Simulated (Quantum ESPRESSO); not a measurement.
# How the atoms sit in TaAgO₃

TaAgO₃ (space group R3̄c, No. 167), with a = 5.401 Å and c = 13.664 Å. The picture shows the structure after relaxing cell and atoms with LDA in Quantum ESPRESSO.

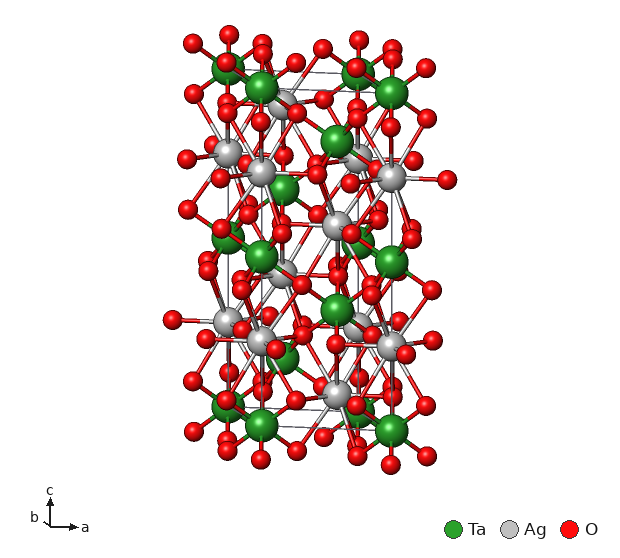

The frame is the conventional cell. Atoms beyond the cell are drawn where they complete the neighbours of those inside.

Each Ta has six O neighbours, 1.97 Å away, at the corners of a regular octahedron. Around each Ag lie nine O, three at 2.31 Å and six at 2.79 Å. The TaO₆ octahedra share corners with one another. Each O is bound to three Ag and two Ta. Taken together, the bonds run through the whole crystal in three dimensions.

With 6 formula units in a cell of 345.2 Å³ the density is 9.72 g/cm³.

The run (Quantum ESPRESSO's pw.x, cell relaxation, LDA, TaAgO3, 10 atoms, k-mesh 6×6×6, cutoff 1170.1 eV) took 24 min on 4 MPI ranks of Arm Neoverse V1, shared host.

[This study's Quantum ESPRESSO runs used version 7.5.]
